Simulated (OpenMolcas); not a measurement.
# A workflow on PH3 (phosphine)

Wanted: a single-point energy (HF/ANO-RCC-VDZP), then a single-point energy (CASSCF(6,6)/ANO-RCC-VDZP), then the energy (CASPT2(6,6)/ANO-RCC-VDZP) of PH3 (phosphine). 

Program for the calculation: OpenMolcas 26.06.

**Measured values to compare with.**

From NIST CCCBDB, for the gas: dipole moment 0.58 D.

The results are compared with them further down.

## Step 1: The system as given

PH3: 4 atoms, total charge 0, spin state singlet. SMILES: `P`. The shape is that of a PBE0-D4/def2-TZVP optimisation.

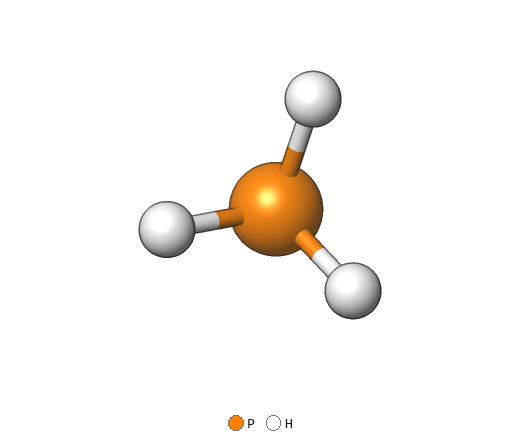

Viewed from a chosen angle; phosphorus orange, hydrogen white.

## Step 2: The energy at HF/ANO-RCC-VDZP (DKH2) (run 1)

File step1.input:

```
&GATEWAY
  Coord
  4
  angstrom
  P        0.346000      -0.326500      -0.332800
  H        0.630900      -0.034000       1.027000
  H       -1.005500      -0.663000      -0.057200
  H        0.028700       1.023500      -0.636900
  Basis = ANO-RCC-VDZP
  Group = NoSym

&SEWARD

&SCF
  PrOrbitals = 0
```

Run with:

```sh
$ export MOLCAS_MEM=1860
$ pymolcas step1.input > step1.log
```

Output:

```text
--- Start Module: gateway ---
[...]
--- Stop Module: gateway /rc=_RC_ALL_IS_WELL_ ---
--- Start Module: seward ---
[...]
      Basis functions           33
--- Stop Module: seward /rc=_RC_ALL_IS_WELL_ ---
[...]
--- Start Module: scf ---
[...]
       Convergence after   9 Iterations
[...]
::    Total SCF energy                               -343.3030448555
[...]
      Total spin, S                                     0.0000000000
[...]
      Total electronic charge=   18.000000
      Total            charge=   -0.000000
[...]
      Dipole Moment (debye):
      Origin of the operator (angstrom)=    0.3050   -0.2878   -0.2933
                   X= -3.8470E-01               Y=  3.6314E-01               Z=  3.6988E-01           Total=  6.4551E-01
      Quadrupole Moment (debye*angstrom):
[...]
--- Stop Module: scf /rc=_RC_ALL_IS_WELL_ ---
[...]
```

Wall time 2.2 s (1 thread of Arm Neoverse V1, shared host); peak memory 0.38 GiB.

## Step 3: The energy at CASSCF(6,6)/ANO-RCC-VDZP (DKH2) (run 2)

File step2.inp:

```
&gateway
 coord
 4
 angstrom
 P        0.346000      -0.326500      -0.332800
 H        0.630900      -0.034000       1.027000
 H       -1.005500      -0.663000      -0.057200
 H        0.028700       1.023500      -0.636900
 basis
 ANO-RCC-VDZP
 group
 NoSym

&seward

&rasscf
 fileorb
 $CurrDir/step1.ScfOrb
 spin
 1
 nactel
 6 0 0
 inactive
 6
 ras2
 6
 orblisting
 Nothing
 orbappear
 Compact
```

Run with:

```sh
$ export MOLCAS_MEM=1860
$ pymolcas step2.inp > step2.log
```

Output:

```text
--- Start Module: gateway ---
[...]
--- Stop Module: gateway /rc=_RC_ALL_IS_WELL_ ---
--- Start Module: seward ---
[...]
      Basis functions           33
--- Stop Module: seward /rc=_RC_ALL_IS_WELL_ ---
[...]
--- Start Module: rasscf ---
[...]
      Number of active orbitals                  6
[...]
      Spin quantum number                      0.0
[...]
      Active orbitals                            6
[...]
      Number of CSFs                           175
[...]
      Number of root(s) required                 1
[...]
 ###    WARNING: Large orbital rotation.                                     ###
 ###############################################################################
      Molecular orbital  10 of symmetry 1 MO space 2  weight is    0.018773
[...]
      Convergence after 21 iterations
[...]
      printout of CI-coefficients larger than  0.05 for root  1
      energy=    -343.348069
      conf/sym  111111     Coeff  Weight
             1  222000  -0.98390 0.96805
            18  2udud0   0.06638 0.00441
            26  u2du0d   0.06640 0.00441
            31  202020   0.06690 0.00448
            46  022002   0.06687 0.00447
      Natural orbitals and occupation numbers for root  1
      sym 1:   1.976196   1.976192   1.983030   0.021440   0.021574   0.021567
      ************************************************************************************************************************
      *                                                    Final results                                                     *
[...]
::    RASSCF root number  1 Total energy:   -343.34806948
[...]
      Total electronic charge=   18.000000
      Total            charge=   -0.000000
[...]
      Dipole Moment (debye):
      Origin of the operator (angstrom)=    0.3050   -0.2878   -0.2933
                   X= -4.3025E-01               Y=  4.0611E-01               Z=  4.1370E-01           Total=  7.2194E-01
      Quadrupole Moment (debye*angstrom):
[...]
--- Stop Module: rasscf /rc=_RC_ALL_IS_WELL_ ---
[...]
```

It took 3.3 s on 1 thread of Arm Neoverse V1, shared host; peak memory 0.38 GiB.

## Step 4: The energy at CASPT2(6,6)/ANO-RCC-VDZP (DKH2, ipea shift 0.25 Eh, pt2 variant SS) (run 3)

File step3.input:

```
* H3P CASPT2

&gateway
 coord
 4
 angstrom
 P        0.346000      -0.326500      -0.332800
 H        0.630900      -0.034000       1.027000
 H       -1.005500      -0.663000      -0.057200
 H        0.028700       1.023500      -0.636900
 basis
 ANO-RCC-VDZP
 group
 NoSym

&seward

&rasscf
 fileorb
 $CurrDir/step2.RasOrb
 spin
 1
 nactel
 6 0 0
 inactive
 6
 ras2
 6
 orblisting
 Nothing
 orbappear
 Compact

&caspt2
 imaginary
 0.2
```

Run with:

```sh
$ export MOLCAS_MEM=1860
$ pymolcas step3.input > step3.log
```

Output:

```text
--- Start Module: gateway ---
[...]
--- Stop Module: gateway /rc=_RC_ALL_IS_WELL_ ---
[...]
      Basis functions           33
[...]
--- Start Module: rasscf ---
[...]
      Number of active orbitals                  6
[...]
      Spin quantum number                      0.0
[...]
      Active orbitals                            6
[...]
      Number of CSFs                           175
[...]
      Number of root(s) required                 1
[...]
      Convergence after  4 iterations
[...]
      printout of CI-coefficients larger than  0.05 for root  1
      energy=    -343.348069
      conf/sym  111111     Coeff  Weight
             1  222000  -0.98390 0.96805
            18  2udud0   0.06638 0.00441
            26  u2du0d   0.06640 0.00441
            31  202020   0.06690 0.00448
            46  022002   0.06687 0.00447
      Natural orbitals and occupation numbers for root  1
      sym 1:   1.976196   1.976192   1.983030   0.021440   0.021574   0.021567
      ************************************************************************************************************************
      *                                                    Final results                                                     *
[...]
::    RASSCF root number  1 Total energy:   -343.34806948
[...]
      Total electronic charge=   18.000000
      Total            charge=   -0.000000
[...]
      Dipole Moment (debye):
      Origin of the operator (angstrom)=    0.3050   -0.2878   -0.2933
                   X= -4.3026E-01               Y=  4.0613E-01               Z=  4.1372E-01           Total=  7.2196E-01
      Quadrupole Moment (debye*angstrom):
[...]
--- Stop Module: rasscf /rc=_RC_ALL_IS_WELL_ ---
--- Start Module: caspt2 ---
[...]
      E2 (Variational):          -0.0973118043
      Total energy:            -343.4453812836
[...]
      Reference weight:           0.95434
[...]
::    CASPT2 Root  1     Total energy:   -343.44538128
[...]
--- Stop Module: caspt2 /rc=_RC_ALL_IS_WELL_ ---
[...]
```

Run time: 2.7 s. Hardware: 1 thread of Arm Neoverse V1, shared host; peak memory 0.38 GiB.

## Step 5: Summary of results

| quantity | value |
| --- | --- |
| run 1, HF/ANO-RCC-VDZP: total energy | -343.30304 Eh |
| run 1, HF/ANO-RCC-VDZP: dipole moment | 0.65 D |
| run 1, HF/ANO-RCC-VDZP: HOMO energy | -10.57 eV |
| run 1, HF/ANO-RCC-VDZP: LUMO energy | 2.02 eV |
| run 1, HF/ANO-RCC-VDZP: HOMO–LUMO gap | 12.59 eV |
| run 2, CASSCF(6,6)/ANO-RCC-VDZP: total energy | -343.34807 Eh |
| run 2, CASSCF(6,6)/ANO-RCC-VDZP: dipole moment (CASSCF density) | 0.72 D |
| run 3, CASPT2(6,6)/ANO-RCC-VDZP: total energy | -343.44538 Eh |
| run 3, CASPT2(6,6)/ANO-RCC-VDZP: dipole moment (CASSCF density) | 0.72 D |

In words: At HF/ANO-RCC-VDZP: The measured dipole moment is 0.58 D (NIST CCCBDB); the computed value is 0.07 D (11 %) too high. Mulliken charges (run 2, CASSCF(6,6)/ANO-RCC-VDZP) run from -0.05 on H2 to +0.15 on P1; they depend strongly on the basis. Mulliken charges (run 3, CASPT2(6,6)/ANO-RCC-VDZP) of the CASSCF density run from -0.05 on H2 to +0.15 on P1.
